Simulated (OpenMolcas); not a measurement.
Multiconfigurational calculation, with input and output: Mn⁴⁺

System: Mn⁴⁺, among 4 point charges of −3 e at 2.12 Å, tetrahedron (Td), whose field is part of the energies.
Method: state-averaged SS-CASPT2, IPEA shift 0.25, imaginary shift 0.1 hartree, closed shells 3s 3p correlated, active space 3 electrons in the shell 3d, basis ANO-RCC-VDZP, DKH2 scalar Hamiltonian, spin-orbit coupling by RASSI with atomic mean-field integrals (OpenMolcas).

**Key numbers**

```
                                 quantity                                                                 value
                                  outcome              converged; degenerate states are split by up to 292 cm⁻¹
      energy of the lowest spin-free term                                                   −1165.76791 hartree
    energy of the lowest spin-orbit level                                                   −1165.77055 hartree
                CASPT2 correlation energy                                                       −0.2284 hartree
largest spread among components of a term                                                            292.5 cm⁻¹
                  lowest reference weight                                                                 0.960
                                 hardware  1 thread of Arm Neoverse V1, 24 GiB of memory available, shared host
                                wall time                                                                 4.3 s
                              peak memory                                                              0.35 GiB
```

**Remarks**

The components of ⁴T1, which symmetry makes degenerate, are split by 292 cm⁻¹ in CASPT2, and those of 2 more by over 50 cm⁻¹. This is an artefact; the levels of such states rest on averages and are uncertain by about as much. Caveats: point charges lack covalency, field too small at true ligand charges.

**Input**
```
&GATEWAY
Coord
1

Mn 0.0 0.0 0.0
Basis=ANO-RCC-VDZP
Group=NoSym
NoMove
AngMom=0.0 0.0 0.0
AMFI
XField
4 Angstrom 0
1.223983 1.223983 1.223983 -3.000000
1.223983 -1.223983 -1.223983 -3.000000
-1.223983 1.223983 -1.223983 -3.000000
-1.223983 -1.223983 1.223983 -3.000000
&SEWARD
&RASSCF
FileOrb=start.orb
Symmetry=1
Spin=4
nActEl=3 0 0
Inactive=9
Ras2=5
CIRoot=10 10 1
SDav=10
CIMx=300
Iter=120 100
PrWF=0.3
OrbListing=Nothing
MaxOrb=0
>>> COPY $Project.JobIph JOB001
&RASSCF
FileOrb=start.orb
Symmetry=1
Spin=2
nActEl=3 0 0
Inactive=9
Ras2=5
CIRoot=40 40 1
SDav=40
CIMx=300
Iter=120 100
PrWF=0.3
OrbListing=Nothing
MaxOrb=0
>>> COPY $Project.JobIph JOB002
&RASSI
NrOfJobIphs=2 10 40
1 2 3 4 5 6 7 8 9 10
1 2 3 4 5 6 7 8 9 10 11 12 13 14 15 16 17 18 19 20 21 22 23 24 25 26 27
28 29 30 31 32 33 34 35 36 37 38 39 40
IphNames
JOB001
JOB002
EJob
SpinOrbit
DIPRint=1.0
SOCoupling=1000.0
Subsets=2
Property=9
'ANGMOM' 1 'ANGMOM' 2 'ANGMOM' 3 'MLTPL  1' 1 'MLTPL  1' 2 'MLTPL  1' 3
'AMFI' 1 'AMFI' 2 'AMFI' 3
SOProperty=3
'ANGMOM' 1 'ANGMOM' 2 'ANGMOM' 3
>>> COPY JOB001 $Project.JobIph
&CASPT2
Multistate=10 1 2 3 4 5 6 7 8 9 10
NoMult
Frozen=5
IPEA=0.25
Imaginary=0.1
MaxIter=60
WThr=0.0 0.3 0.05
PrWF=0.5
NoMix
>>> COPY JOB002 $Project.JobIph
&CASPT2
Multistate=40 1 2 3 4 5 6 7 8 9 10 11 12 13 14 15 16 17 18 19 20 21 22
23 24 25 26 27 28 29 30 31 32 33 34 35 36 37 38 39 40
NoMult
Frozen=5
IPEA=0.25
Imaginary=0.1
MaxIter=60
WThr=0.0 0.3 0.05
PrWF=0.5
NoMix
```

The file start.orb holds starting orbitals from an earlier step. A driver script formed the levels outside the program, from RASSI's spin-orbit matrix and the CASPT2 energies (for multi-state variants, the effective Hamiltonian), averaged over the components of each term or state. The log and the time are those of the CASPT2 step.

Command:
```bash
OMP_NUM_THREADS=1 MOLCAS_MEM=1689 MOLCAS_PROJECT=a pymolcas a.inp > a.log  # once for each step of the input, in one work folder
```

**Output (extracts)**
```
--- CASPT2 ---
Orbital specifications:
      -----------------------

      Symmetry species                           1
                                                 a
      Frozen orbitals                            5
      Inactive orbitals                          4
      Active orbitals                            5
      Secondary orbitals                        20
      Deleted orbitals                           0
      Number of basis functions                 34
Type of calculation                        SS-CASPT2
      Fock operator                              state-specific
      IPEA shift                                 0.25
      Real shift                                 0.00
      Imaginary shift                            0.10
      The input orbitals will be transformed to quasi-canonical
Reference energy:       -1165.5395091316
      E2 (Non-variational):      -0.2291404471
      Shift correction:          -0.0000541718
      E2 (Variational):          -0.2291946189
      Total energy:           -1165.7687037504
      Residual norm:              0.0000002616
      Reference weight:           0.96737
      Contributions to the CASPT2 correlation energy
      Active & Virtual Only:         -0.0117862895
      One Inactive Excited:          -0.1002643769
      Two Inactive Excited:          -0.1170897807
Reference energy:       -1165.5395091316
      E2 (Non-variational):      -0.2280911283
      Shift correction:          -0.0000530258
      E2 (Variational):          -0.2281441540
      Total energy:           -1165.7676532856
      Residual norm:              0.0000002093
      Reference weight:           0.96772
      Contributions to the CASPT2 correlation energy
      Active & Virtual Only:         -0.0116312924
      One Inactive Excited:          -0.0997588329
      Two Inactive Excited:          -0.1167010030
::    CASPT2 Root  1     Total energy:  -1165.76870375
::    CASPT2 Root  2     Total energy:  -1165.76765329
::    CASPT2 Root  3     Total energy:  -1165.76737106
::    CASPT2 Root  4     Total energy:  -1165.76351216
::    CASPT2 Root  5     Total energy:  -1165.76330596
::    CASPT2 Root  6     Total energy:  -1165.76402843
::    CASPT2 Root  7     Total energy:  -1165.75667412
::    CASPT2 Root  8     Total energy:  -1165.68852590
::    CASPT2 Root  9     Total energy:  -1165.68848869
::    CASPT2 Root 10     Total energy:  -1165.68834290
--- CASPT2 ---
Orbital specifications:
      -----------------------

      Symmetry species                           1
                                                 a
      Frozen orbitals                            5
      Inactive orbitals                          4
      Active orbitals                            5
      Secondary orbitals                        20
      Deleted orbitals                           0
      Number of basis functions                 34
Type of calculation                        SS-CASPT2
      Fock operator                              state-specific
      IPEA shift                                 0.25
      Real shift                                 0.00
      Imaginary shift                            0.10
      The input orbitals will be transformed to quasi-canonical
Reference energy:       -1165.4447958952
      E2 (Non-variational):      -0.2381239572
      Shift correction:          -0.0000625911
      E2 (Variational):          -0.2381865482
      Total energy:           -1165.6829824435
      Residual norm:              0.0000002177
      Reference weight:           0.96507
      Contributions to the CASPT2 correlation energy
      Active & Virtual Only:         -0.0136902370
      One Inactive Excited:          -0.1051385816
      Two Inactive Excited:          -0.1192951385
Reference energy:       -1165.4447958952
      E2 (Non-variational):      -0.2381574366
      Shift correction:          -0.0000626729
      E2 (Variational):          -0.2382201095
      Total energy:           -1165.6830160048
      Residual norm:              0.0000002178
      Reference weight:           0.96507
      Contributions to the CASPT2 correlation energy
      Active & Virtual Only:         -0.0136861564
      One Inactive Excited:          -0.1051741596
      Two Inactive Excited:          -0.1192971206
::    CASPT2 Root  1     Total energy:  -1165.68298244
::    CASPT2 Root  2     Total energy:  -1165.68301600
::    CASPT2 Root  3     Total energy:  -1165.68380157
::    CASPT2 Root  4     Total energy:  -1165.68378010
::    CASPT2 Root  5     Total energy:  -1165.68376871
::    CASPT2 Root  6     Total energy:  -1165.68217204
::    CASPT2 Root  7     Total energy:  -1165.68213543
::    CASPT2 Root  8     Total energy:  -1165.68221204
::    CASPT2 Root  9     Total energy:  -1165.68147639
::    CASPT2 Root 10     Total energy:  -1165.65656393
::    CASPT2 Root 11     Total energy:  -1165.65655923
::    CASPT2 Root 12     Total energy:  -1165.65639213
::    CASPT2 Root 13     Total energy:  -1165.64887616
::    CASPT2 Root 14     Total energy:  -1165.64882492
::    CASPT2 Root 15     Total energy:  -1165.64886135
::    CASPT2 Root 16     Total energy:  -1165.64848241
::    CASPT2 Root 17     Total energy:  -1165.64817413
::    CASPT2 Root 18     Total energy:  -1165.64858011
::    CASPT2 Root 19     Total energy:  -1165.64856490
::    CASPT2 Root 20     Total energy:  -1165.64860309
::    CASPT2 Root 21     Total energy:  -1165.64589413
::    CASPT2 Root 22     Total energy:  -1165.64591364
::    CASPT2 Root 23     Total energy:  -1165.64594577
::    CASPT2 Root 24     Total energy:  -1165.65171719
::    CASPT2 Root 25     Total energy:  -1165.65182479
::    CASPT2 Root 26     Total energy:  -1165.65000396
::    CASPT2 Root 27     Total energy:  -1165.65010737
::    CASPT2 Root 28     Total energy:  -1165.65008619
::    CASPT2 Root 29     Total energy:  -1165.57446338
::    CASPT2 Root 30     Total energy:  -1165.57432292
```

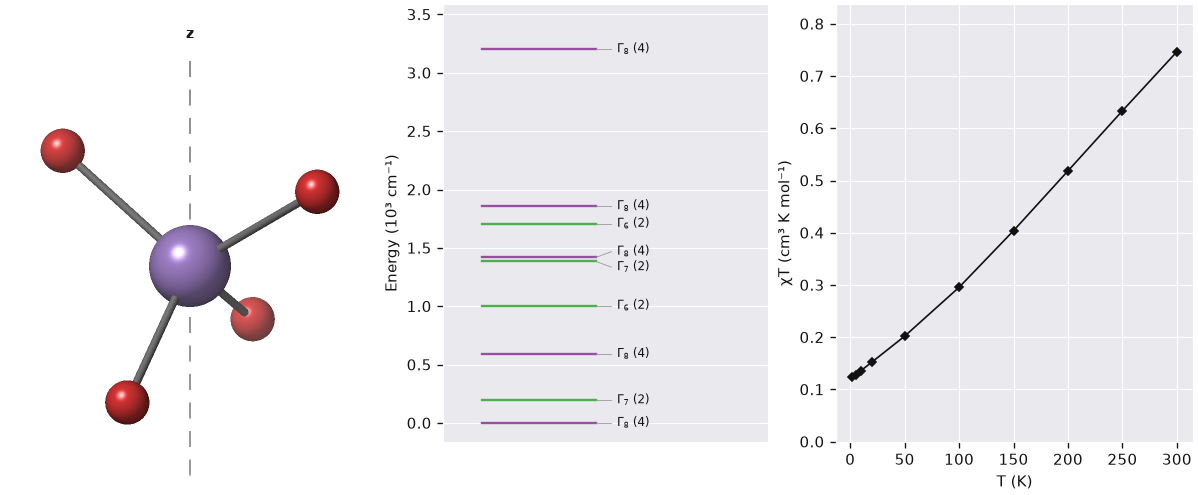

**Figure 1.** Mn⁴⁺ (3d³) among 4 point charges of −3 e at 2.12 Å, arranged as: tetrahedron (Td), with its levels and susceptibility. Labels give the representation in O, Td, D4 or D3 as the site allows (double group for half-integer spin) where it could be assigned and, in brackets, the degeneracy; spin-free states, where drawn, share the zero of the spin-orbit levels. Powder susceptibility by Van Vleck's formula. The ground level is Γ₈, 4-fold degenerate, 100 % from states of spin multiplicity 4. The next level lies at 194 cm⁻¹ (Γ₇). χT is 0.123 cm³ K mol⁻¹ at 2 K and 0.747 at 300 K, an effective moment of 2.44 μB.
